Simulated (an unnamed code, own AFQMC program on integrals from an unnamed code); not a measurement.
# CHN (singlet): AFQMC on the coupled-cluster ladder, cc-pVDZ

How near does AFQMC come to the top of the ladder for CHN (singlet)?

Program: unnamed code, Gaussian basis, and an in-house AFQMC program on its integrals; all values are calculated. Level of theory: cc-pVDZ, frozen cores. These are calculated values, not measurements.

Plan: PBE (unrestricted); r2SCAN (unrestricted); PBE0 (unrestricted); B3LYP (unrestricted); wB97M-V (unrestricted); B2PLYP (unrestricted); CCSD(T) on RHF; CCSDT(Q) on RHF; CCSDTQ on RHF; CCSD(T) on RHF; CCSD(T) on RHF; PBE (unrestricted); r2SCAN (unrestricted); PBE0 (unrestricted); B3LYP (unrestricted); wB97M-V (unrestricted); B2PLYP (unrestricted); Phaseless AFQMC, CISD trial on RHF; UHF; CCSD(T) on UHF; CCSDT(Q) on UHF; CCSDTQ on UHF; Phaseless AFQMC, CISD trial on UHF.

2 further runs of the same task are left out: 2 that didn't finish.

## Step 1: What is computed

The geometry is a PBE0/def2-TZVP stationary point (not a proven minimum) of the parent state, kept for this charge and spin.

3 atoms, charge 0, spin multiplicity 1.

Atoms are counted from 1 here; the program's logs count them from 0.

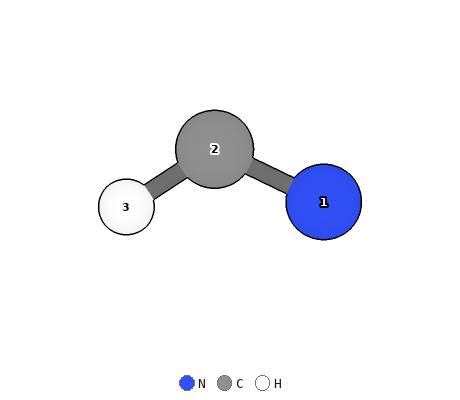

The geometry (nitrogen blue, carbon grey, hydrogen white); atoms are numbered from 1 in the order of the file.

## Step 2: PBE (unrestricted)

Contents of in.yaml:

```yaml
crystal:
  periodic: [false, false, false]
  atoms:
    - {symbol: N, position_ang: [0.000000, 0.079164, 0.632274]}
    - {symbol: C, position_ang: [0.000000, -0.149608, -0.623475]}
    - {symbol: H, position_ang: [0.000000, 0.682652, -1.356932]}
basis:
  gaussian: {orbitals: cc-pVDZ}
magnetization: {spin_polarized: true, initial_magnetization: 0}
hamiltonian: {xc: {name: PBE}}
output: {orbitals: {seedname: orbitals}}
```

Started as:

```sh
dft run in.yaml --threads 1 --pin off --events-out ev --progress --plain --max-ram 8192MiB --backend cpu
```

Output, cut to the lines that bear on the results:

```text
Functional definition: PBE
  name "PBE"
  cite "Perdew, Burke & Ernzerhof, Phys. Rev. Lett. 77, 3865 (1996) doi:10.1103/PhysRevLett.77.3865"
  parent pbe
[...]
313 factors; integrals over basis functions are off by at most 1.3e-3 eV
[...]
mean field -2538.02516717 eV, -93.2707045583 hartree, gradient 8.4e-5 eV, S^2 0.000000; 0 other end points of the search recorded, 0 dependent functions left out
reference -2538.02518358 eV, -93.2707051614 hartree; 7, 7 occupied and 26, 26 virtual orbitals, 313 factors
Total energy: -2538.02518358 eV, -93.2707051614 hartree
```

It took 0.39 s on 1 thread of AMD EPYC 7R13 (Zen 3), shared host; peak memory 1.6 GiB.

From the report: ⟨S²⟩ of the determinant 0.000 (pure singlet: 0.00).

## Step 3: r2SCAN (unrestricted)

Edit in.yaml of step 2 so:

```diff
@@ -9,3 +9,2 @@
 magnetization: {spin_polarized: true, initial_magnetization: 0}
-hamiltonian: {xc: {name: PBE}}
-output: {orbitals: {seedname: orbitals}}
+hamiltonian: {xc: {name: r2SCAN}}
```

Same command.

Output, cut to the lines that bear on the results:

```text
Functional definition: r2SCAN
  name "r2SCAN"
  cite "Furness, Kaplan, Ning, Perdew & Sun, J. Phys. Chem. Lett. 11, 8208 (2020) doi:10.1021/acs.jpclett.0c02405"
  cite "Furness, Kaplan, Ning, Perdew & Sun, J. Phys. Chem. Lett. 11, 9248 (2020) doi:10.1021/acs.jpclett.0c03077"
  parent r2scan
[...]
313 factors; integrals over basis functions are off by at most 1.3e-3 eV
[...]
mean field -2539.48374841 eV, -93.3243064301 hartree, gradient 3.2e-5 eV, S^2 0.000000; 1 other end points of the search recorded, 0 dependent functions left out
reference -2539.48375292 eV, -93.3243065957 hartree; 7, 7 occupied and 26, 26 virtual orbitals, 313 factors
Total energy: -2539.48375292 eV, -93.3243065957 hartree
```

Wall time 0.81 s (1 thread of AMD EPYC 7R13 (Zen 3), shared host); peak memory 1.6 GiB.

From the report: ⟨S²⟩ of the determinant 0.000 (pure singlet: 0.00).

## Step 4: PBE0 (unrestricted)

Edit in.yaml of step 3 so:

```diff
@@ -9,2 +9,3 @@
 magnetization: {spin_polarized: true, initial_magnetization: 0}
-hamiltonian: {xc: {name: r2SCAN}}
+hamiltonian: {xc: {name: PBE0}}
+output: {orbitals: {seedname: orbitals}}
```

Launched as before.

Output, cut to the lines that bear on the results:

```text
Functional definition: PBE0
  name "PBE0"
  cite "Adamo & Barone, J. Chem. Phys. 110, 6158 (1999) doi:10.1063/1.478522"
  cite "Perdew, Burke & Ernzerhof, Phys. Rev. Lett. 77, 3865 (1996) doi:10.1103/PhysRevLett.77.3865"
  parent pbe
[...]
313 factors; integrals over basis functions are off by at most 1.3e-3 eV
[...]
mean field -2537.80289905 eV, -93.2625363554 hartree, gradient 2.4e-5 eV, S^2 0.000000; 1 other end points of the search recorded, 0 dependent functions left out
reference -2537.80291107 eV, -93.2625367973 hartree; 7, 7 occupied and 26, 26 virtual orbitals, 313 factors
Total energy: -2537.80291107 eV, -93.2625367973 hartree
```

Run time: 0.42 s. Hardware: 1 thread of AMD EPYC 7R13 (Zen 3), shared host; peak memory 1.6 GiB.

From the report: ⟨S²⟩ of the determinant 0.000 (pure singlet: 0.00).

## Step 5: B3LYP (unrestricted)

Edit in.yaml of step 4 so:

```diff
@@ -9,3 +9,2 @@
 magnetization: {spin_polarized: true, initial_magnetization: 0}
-hamiltonian: {xc: {name: PBE0}}
-output: {orbitals: {seedname: orbitals}}
+hamiltonian: {xc: {name: B3LYP}}
```

The command is unchanged.

Output, cut to the lines that bear on the results:

```text
Functional definition: B3LYP
  name "B3LYP"
  cite "Stephens, Devlin, Chabalowski & Frisch, J. Phys. Chem. 98, 11623 (1994) doi:10.1021/j100096a001"
  cite "Becke, Phys. Rev. A 38, 3098 (1988) doi:10.1103/PhysRevA.38.3098"
  cite "Lee, Yang & Parr, Phys. Rev. B 37, 785 (1988) doi:10.1103/PhysRevB.37.785"
  cite "Vosko, Wilk & Nusair, Can. J. Phys. 58, 1200 (1980) doi:10.1139/p80-159"
[...]
313 factors; integrals over basis functions are off by at most 1.3e-3 eV
[...]
mean field -2540.96829098 eV, -93.3788623632 hartree, gradient 3.6e-5 eV, S^2 0.000000; 1 other end points of the search recorded, 0 dependent functions left out
reference -2540.96842243 eV, -93.3788671939 hartree; 7, 7 occupied and 26, 26 virtual orbitals, 313 factors
Total energy: -2540.96842243 eV, -93.3788671939 hartree
```

Wall time 0.45 s (1 thread of AMD EPYC 7R13 (Zen 3), shared host); peak memory 1.6 GiB.

From the report: ⟨S²⟩ of the determinant 0.000 (pure singlet: 0.00).

## Step 6: wB97M-V (unrestricted)

Edit in.yaml of step 5 so:

```diff
@@ -9,2 +9,3 @@
 magnetization: {spin_polarized: true, initial_magnetization: 0}
-hamiltonian: {xc: {name: B3LYP}}
+hamiltonian: {xc: {name: wB97M-V}}
+output: {orbitals: {seedname: orbitals}}
```

Same command.

Output, cut to the lines that bear on the results:

```text
Functional definition: wB97M-V
  name "wB97M-V"
  cite "Mardirossian & Head-Gordon, J. Chem. Phys. 144, 214110 (2016) doi:10.1063/1.4952647"
  cite "Becke, J. Chem. Phys. 107, 8554 (1997) doi:10.1063/1.475007"
  cite "Vydrov & Van Voorhis, J. Chem. Phys. 133, 244103 (2010) doi:10.1063/1.3521275"
  # Of w^i u^j: cxij and so on, Table III.
[...]
  gx(w, u) = 1 - cx + cx01*u + cx10*w
[...]
313 factors; integrals over basis functions are off by at most 1.3e-3 eV
89 factors; integrals over basis functions are off by at most 6.1e-6 eV
[...]
mean field -2540.07985820 eV, -93.3462130609 hartree, gradient 5.2e-5 eV, S^2 0.000000; 1 other end points of the search recorded, 0 dependent functions left out
reference -2540.07987725 eV, -93.3462137611 hartree; 7, 7 occupied and 26, 26 virtual orbitals, 313 factors
Total energy: -2540.07987725 eV, -93.3462137611 hartree
```

Run time: 1.3 s. Hardware: 1 thread of AMD EPYC 7R13 (Zen 3), shared host; peak memory 1.6 GiB.

From the report: ⟨S²⟩ of the determinant 0.000 (pure singlet: 0.00).

## Step 7: B2PLYP (unrestricted)

Edit in.yaml of step 6 so:

```diff
@@ -9,3 +9,3 @@
 magnetization: {spin_polarized: true, initial_magnetization: 0}
-hamiltonian: {xc: {name: wB97M-V}}
-output: {orbitals: {seedname: orbitals}}
+hamiltonian: {xc: {name: B2PLYP}}
+correlation: {electrons: outside_noble_gas}
```

Same command.

Output, cut to the lines that bear on the results:

```text
Functional definition: B2PLYP
  name "B2PLYP"
  cite "Grimme, J. Chem. Phys. 124, 034108 (2006) doi:10.1063/1.2148954"
  cite "Becke, Phys. Rev. A 38, 3098 (1988) doi:10.1103/PhysRevA.38.3098"
  cite "Lee, Yang & Parr, Phys. Rev. B 37, 785 (1988) doi:10.1103/PhysRevB.37.785"
[...]
313 factors; integrals over basis functions are off by at most 1.3e-3 eV
[...]
mean field -2535.72298477 eV, -93.1861009155 hartree, gradient 4.7e-6 eV, S^2 0.140900; 3 other end points of the search recorded, 0 dependent functions left out
2 core orbitals not correlated: weight in the atoms' cores, before any rotation towards them, 1.000 or more for the frozen orbitals, at most 0.000 for the correlated occupied ones
reference -2535.72306811 eV, -93.1861039783 hartree; 5, 5 occupied and 26, 26 virtual orbitals, 313 factors
second order -10.57930814 eV of doubles, -0.00000000 eV of singles
Total energy: -2538.57948131 eV, -93.2910752272 hartree
```

It took 1 s on 1 thread of AMD EPYC 7R13 (Zen 3), shared host; peak memory 1.6 GiB.

From the report: ⟨S²⟩ of the determinant 0.141 (pure singlet: 0.00).

## Step 8: CCSD(T) on RHF

Edit in.yaml of step 7 so:

```diff
@@ -8,4 +8,3 @@
   gaussian: {orbitals: cc-pVDZ}
-magnetization: {spin_polarized: true, initial_magnetization: 0}
-hamiltonian: {xc: {name: B2PLYP}}
-correlation: {electrons: outside_noble_gas}
+magnetization: {spin_polarized: false}
+correlation: {method: ccsd_t, electrons: outside_noble_gas, hamiltonian_folder: ham}
```

Started as:

```sh
dft run in.yaml --threads 1 --pin off --events-out ev --progress --plain --max-ram 24576MiB --backend cuda --devices 0, --max-vram 18GiB
```

Output, cut to the lines that bear on the results:

```text
Functional definition: HF
  name "HF"
  cite "Fock, Z. Phys. 61, 126 (1930) doi:10.1007/BF01340294"
  parent pbe
[...]
313 factors; integrals over basis functions are off by at most 1.3e-3 eV
[...]
mean field -2525.56756596 eV, -92.8128961579 hartree, gradient 2.1e-6 eV, S^2 0.000000; 0 other end points of the search recorded, 0 dependent functions left out; unrestricted orbitals would lower it
[...]
reference -2525.56756596 eV, -92.8128961579 hartree; 5, 5 occupied and 26, 26 virtual orbitals, 313 factors
second order -8.42122799 eV of doubles, -0.00000000 eV of singles
cycle   1  -8.03651262 eV  change    3.8e-1 eV  update   1.2e-1
[...]
cycle  11  -8.66510378 eV  change   -9.2e-6 eV  update   6.3e-6
perturbative correction -0.46195994 eV, -0.0169767148 hartree
Total energy: -2534.69462968 eV, -93.1483095630 hartree
```

Wall time 10 s (1 × NVIDIA H100 80GB HBM3 with 1 thread of AMD EPYC 7R13 (Zen 3), shared host); peak host memory 1.6 GiB.

From the report: correlation -9.1271 eV; T1 0.036; largest double amplitude 0.15.

This run also writes the integrals to the folder ham.

## Step 9: CCSDT(Q) on RHF

Edit in.yaml of step 8 so:

```diff
@@ -9,2 +9,2 @@
 magnetization: {spin_polarized: false}
-correlation: {method: ccsd_t, electrons: outside_noble_gas, hamiltonian_folder: ham}
+correlation: {method: ccsdt_q, electrons: outside_noble_gas}
```

Same command.

Output, cut to the lines that bear on the results:

```text
Functional definition: HF
  name "HF"
  cite "Fock, Z. Phys. 61, 126 (1930) doi:10.1007/BF01340294"
  parent pbe
[...]
595 factors; integrals over basis functions are off by at most 1.5e-7 eV
[...]
mean field -2525.56759285 eV, -92.8128971460 hartree, gradient 2.1e-6 eV, S^2 0.000000; 0 other end points of the search recorded, 0 dependent functions left out; unrestricted orbitals would lower it
[...]
reference -2525.56759285 eV, -92.8128971460 hartree; 5, 5 occupied and 26, 26 virtual orbitals, 595 factors
second order -8.42123728 eV of doubles, -0.00000000 eV of singles
cycle   1  -8.03650488 eV  change    3.8e-1 eV  update   1.4e-1
[...]
cycle  16  -9.12150802 eV  change    3.6e-7 eV  update   8.0e-7
perturbative correction -0.07160339 eV, -0.0026313762 hartree
Total energy: -2534.76070426 eV, -93.1507377590 hartree
```

Wall time 16 s (1 × NVIDIA H100 80GB HBM3 with 1 thread of AMD EPYC 7R13 (Zen 3), shared host); peak host memory 1.6 GiB.

From the report: correlation -9.1931 eV; T1 0.035; largest double amplitude 0.17.

## Step 10: CCSDTQ on RHF

Edit in.yaml of step 9 so:

```diff
@@ -9,2 +9,2 @@
 magnetization: {spin_polarized: false}
-correlation: {method: ccsdt_q, electrons: outside_noble_gas}
+correlation: {method: ccsdtq, electrons: outside_noble_gas}
```

Same command.

Output, cut to the lines that bear on the results:

```text
Functional definition: HF
  name "HF"
  cite "Fock, Z. Phys. 61, 126 (1930) doi:10.1007/BF01340294"
  parent pbe
[...]
595 factors; integrals over basis functions are off by at most 1.5e-7 eV
[...]
mean field -2525.56759285 eV, -92.8128971460 hartree, gradient 2.1e-6 eV, S^2 0.000000; 0 other end points of the search recorded, 0 dependent functions left out; unrestricted orbitals would lower it
2 core orbitals not correlated: weight in the atoms' cores, before any rotation towards them, 1.000 or more for the frozen orbitals, at most 0.000 for the correlated occupied ones
reference -2525.56759285 eV, -92.8128971460 hartree; 5, 5 occupied and 26, 26 virtual orbitals, 595 factors
second order -8.42123728 eV of doubles, -0.00000000 eV of singles
cycle   1  -8.03650488 eV  change    3.8e-1 eV  update   1.4e-1
[...]
cycle  17  -9.17989134 eV  change    3.0e-7 eV  update   1.0e-6
Total energy: -2534.74748419 eV, -93.1502519305 hartree
```

Wall time 23 s (1 × NVIDIA H100 80GB HBM3 with 1 thread of AMD EPYC 7R13 (Zen 3), shared host); peak host memory 1.6 GiB.

From the report: correlation -9.1799 eV; T1 0.035; largest double amplitude 0.17.

## Step 11: CCSD(T) on RHF

Edit in.yaml of step 10 so:

```diff
@@ -7,4 +7,4 @@
 basis:
-  gaussian: {orbitals: cc-pVDZ}
+  gaussian: {orbitals: def2-TZVPP}
 magnetization: {spin_polarized: false}
-correlation: {method: ccsdtq, electrons: outside_noble_gas}
+correlation: {method: ccsd_t, electrons: outside_noble_gas}
```

The command is unchanged.

Output, cut to the lines that bear on the results:

```text
Functional definition: HF
  name "HF"
  cite "Fock, Z. Phys. 61, 126 (1930) doi:10.1007/BF01340294"
  parent pbe
[...]
468 factors; integrals over basis functions are off by at most 1.2e-3 eV
[...]
mean field -2526.24138906 eV, -92.8376586999 hartree, gradient 1.5e-6 eV, S^2 0.000000; 0 other end points of the search recorded, 0 dependent functions left out; unrestricted orbitals would lower it
[...]
reference -2526.24138906 eV, -92.8376586999 hartree; 5, 5 occupied and 69, 69 virtual orbitals, 468 factors
second order -9.99520120 eV of doubles, -0.00000000 eV of singles
cycle   1  -9.40011880 eV  change    6.0e-1 eV  update   1.3e-1
[...]
cycle  12  -10.07523245 eV  change    1.0e-5 eV  update   4.6e-6
perturbative correction -0.63477987 eV, -0.0233277300 hartree
Total energy: -2536.95140138 eV, -93.2312443933 hartree
```

It took 13 s on 1 × NVIDIA H100 80GB HBM3 with 1 thread of AMD EPYC 7R13 (Zen 3), shared host; peak host memory 1.6 GiB.

From the report: correlation -10.7100 eV; T1 0.036; largest double amplitude 0.13.

## Step 12: CCSD(T) on RHF

Edit in.yaml of step 11 so:

```diff
@@ -7,3 +7,3 @@
 basis:
-  gaussian: {orbitals: def2-TZVPP}
+  gaussian: {orbitals: "def2-QZVPP.json"}
 magnetization: {spin_polarized: false}
```

Launched as before.

Output, cut to the lines that bear on the results:

```text
Functional definition: HF
  name "HF"
  cite "Fock, Z. Phys. 61, 126 (1930) doi:10.1007/BF01340294"
  parent pbe
[...]
881 factors; integrals over basis functions are off by at most 1.0e-3 eV
[...]
mean field -2526.34058964 eV, -92.8413042543 hartree, gradient 2.3e-6 eV, S^2 0.000000; 0 other end points of the search recorded, 0 dependent functions left out; unrestricted orbitals would lower it
[...]
reference -2526.34058964 eV, -92.8413042543 hartree; 5, 5 occupied and 137, 137 virtual orbitals, 881 factors
second order -10.58995794 eV of doubles, -0.00000000 eV of singles
cycle   1  -9.85449455 eV  change    7.4e-1 eV  update   1.3e-1
[...]
cycle  12  -10.54725080 eV  change    1.2e-5 eV  update   5.3e-6
perturbative correction -0.68197388 eV, -0.0250620778 hartree
Total energy: -2537.56981432 eV, -93.2539706498 hartree
```

Run time: 12 s. Hardware: 1 × NVIDIA H100 80GB HBM3 with 1 thread of AMD EPYC 7R13 (Zen 3), shared host; peak host memory 1.6 GiB.

From the report: correlation -11.2292 eV; T1 0.036; largest double amplitude 0.13.

## Step 13: PBE (unrestricted)

Contents of in.yaml:

```yaml
crystal:
  periodic: [false, false, false]
  atoms:
    - {symbol: N, position_ang: [0.000000, 0.079164, 0.632274]}
    - {symbol: C, position_ang: [0.000000, -0.149608, -0.623475]}
    - {symbol: H, position_ang: [0.000000, 0.682652, -1.356932]}
basis:
  gaussian: {orbitals: def2-TZVP}
magnetization: {spin_polarized: true, initial_magnetization: 0}
hamiltonian: {xc: {name: PBE}}
output: {orbitals: {seedname: orbitals}}
```

Started as:

```sh
dft run in.yaml --threads 1 --pin off --events-out ev --progress --plain --max-ram 8192MiB --backend cpu
```

Output, cut to the lines that bear on the results:

```text
Functional definition: PBE
  name "PBE"
  cite "Perdew, Burke & Ernzerhof, Phys. Rev. Lett. 77, 3865 (1996) doi:10.1103/PhysRevLett.77.3865"
  parent pbe
[...]
379 factors; their error is unknown
[...]
mean field -2538.80125633 eV, -93.2992253088 hartree, gradient 2.0e-5 eV, S^2 0.000000; 0 other end points of the search recorded, 0 dependent functions left out
reference -2538.80127975 eV, -93.2992261696 hartree; 7, 7 occupied and 61, 61 virtual orbitals, 379 factors
Total energy: -2538.80127975 eV, -93.2992261696 hartree
```

Wall time 0.6 s (1 thread of AMD EPYC 7R13 (Zen 3), shared host); peak memory 1.6 GiB.

From the report: ⟨S²⟩ of the determinant 0.000 (pure singlet: 0.00).

## Step 14: r2SCAN (unrestricted)

Edit in.yaml of step 13 so:

```diff
@@ -9,3 +9,2 @@
 magnetization: {spin_polarized: true, initial_magnetization: 0}
-hamiltonian: {xc: {name: PBE}}
-output: {orbitals: {seedname: orbitals}}
+hamiltonian: {xc: {name: r2SCAN}}
```

Same command.

Output, cut to the lines that bear on the results:

```text
Functional definition: r2SCAN
  name "r2SCAN"
  cite "Furness, Kaplan, Ning, Perdew & Sun, J. Phys. Chem. Lett. 11, 8208 (2020) doi:10.1021/acs.jpclett.0c02405"
  cite "Furness, Kaplan, Ning, Perdew & Sun, J. Phys. Chem. Lett. 11, 9248 (2020) doi:10.1021/acs.jpclett.0c03077"
  parent r2scan
[...]
379 factors; their error is unknown
[...]
mean field -2540.19633777 eV, -93.3504936060 hartree, gradient 2.0e-5 eV, S^2 0.000000; 1 other end points of the search recorded, 0 dependent functions left out
reference -2540.19634545 eV, -93.3504938882 hartree; 7, 7 occupied and 61, 61 virtual orbitals, 379 factors
Total energy: -2540.19634545 eV, -93.3504938882 hartree
```

It took 1.5 s on 1 thread of AMD EPYC 7R13 (Zen 3), shared host; peak memory 1.6 GiB.

From the report: ⟨S²⟩ of the determinant 0.000 (pure singlet: 0.00).

## Step 15: PBE0 (unrestricted)

Edit in.yaml of step 14 so:

```diff
@@ -9,2 +9,3 @@
 magnetization: {spin_polarized: true, initial_magnetization: 0}
-hamiltonian: {xc: {name: r2SCAN}}
+hamiltonian: {xc: {name: PBE0}}
+output: {orbitals: {seedname: orbitals}}
```

The command is unchanged.

Output, cut to the lines that bear on the results:

```text
Functional definition: PBE0
  name "PBE0"
  cite "Adamo & Barone, J. Chem. Phys. 110, 6158 (1999) doi:10.1063/1.478522"
  cite "Perdew, Burke & Ernzerhof, Phys. Rev. Lett. 77, 3865 (1996) doi:10.1103/PhysRevLett.77.3865"
  parent pbe
[...]
379 factors; their error is unknown
[...]
mean field -2538.50754077 eV, -93.2884314611 hartree, gradient 1.8e-5 eV, S^2 0.000000; 1 other end points of the search recorded, 0 dependent functions left out
reference -2538.50755857 eV, -93.2884321153 hartree; 7, 7 occupied and 61, 61 virtual orbitals, 379 factors
Total energy: -2538.50755857 eV, -93.2884321153 hartree
```

Run time: 0.97 s. Hardware: 1 thread of AMD EPYC 7R13 (Zen 3), shared host; peak memory 1.6 GiB.

From the report: ⟨S²⟩ of the determinant 0.000 (pure singlet: 0.00).

## Step 16: B3LYP (unrestricted)

Edit in.yaml of step 15 so:

```diff
@@ -9,3 +9,2 @@
 magnetization: {spin_polarized: true, initial_magnetization: 0}
-hamiltonian: {xc: {name: PBE0}}
-output: {orbitals: {seedname: orbitals}}
+hamiltonian: {xc: {name: B3LYP}}
```

The command is unchanged.

Output, cut to the lines that bear on the results:

```text
Functional definition: B3LYP
  name "B3LYP"
  cite "Stephens, Devlin, Chabalowski & Frisch, J. Phys. Chem. 98, 11623 (1994) doi:10.1021/j100096a001"
  cite "Becke, Phys. Rev. A 38, 3098 (1988) doi:10.1103/PhysRevA.38.3098"
  cite "Lee, Yang & Parr, Phys. Rev. B 37, 785 (1988) doi:10.1103/PhysRevB.37.785"
  cite "Vosko, Wilk & Nusair, Can. J. Phys. 58, 1200 (1980) doi:10.1139/p80-159"
[...]
379 factors; their error is unknown
[...]
mean field -2541.78336397 eV, -93.4088157432 hartree, gradient 3.3e-5 eV, S^2 0.000000; 1 other end points of the search recorded, 0 dependent functions left out
reference -2541.78352693 eV, -93.4088217321 hartree; 7, 7 occupied and 61, 61 virtual orbitals, 379 factors
Total energy: -2541.78352693 eV, -93.4088217321 hartree
```

It took 0.79 s on 1 thread of AMD EPYC 7R13 (Zen 3), shared host; peak memory 1.6 GiB.

From the report: ⟨S²⟩ of the determinant 0.000 (pure singlet: 0.00).

## Step 17: wB97M-V (unrestricted)

Edit in.yaml of step 16 so:

```diff
@@ -9,2 +9,3 @@
 magnetization: {spin_polarized: true, initial_magnetization: 0}
-hamiltonian: {xc: {name: B3LYP}}
+hamiltonian: {xc: {name: wB97M-V}}
+output: {orbitals: {seedname: orbitals}}
```

Same command.

Output, cut to the lines that bear on the results:

```text
Functional definition: wB97M-V
  name "wB97M-V"
  cite "Mardirossian & Head-Gordon, J. Chem. Phys. 144, 214110 (2016) doi:10.1063/1.4952647"
  cite "Becke, J. Chem. Phys. 107, 8554 (1997) doi:10.1063/1.475007"
  cite "Vydrov & Van Voorhis, J. Chem. Phys. 133, 244103 (2010) doi:10.1063/1.3521275"
  # Of w^i u^j: cxij and so on, Table III.
[...]
  gx(w, u) = 1 - cx + cx01*u + cx10*w
[...]
      + integral(e_c_pw_mod_opposite_spin*gos(b97_w_opposite, b97_u_opposite)) + vv10(b, c)
379 factors; their error is unknown
90 factors; integrals over basis functions are off by at most 2.7e-5 eV
[...]
mean field -2540.86079905 eV, -93.3749121077 hartree, gradient 3.7e-5 eV, S^2 0.000000; 1 other end points of the search recorded, 0 dependent functions left out
reference -2540.86082707 eV, -93.3749131374 hartree; 7, 7 occupied and 61, 61 virtual orbitals, 379 factors
Total energy: -2540.86082707 eV, -93.3749131374 hartree
```

Wall time 2.8 s (1 thread of AMD EPYC 7R13 (Zen 3), shared host); peak memory 1.6 GiB.

From the report: ⟨S²⟩ of the determinant 0.000 (pure singlet: 0.00).

(Part 1 of 2 ends here.)
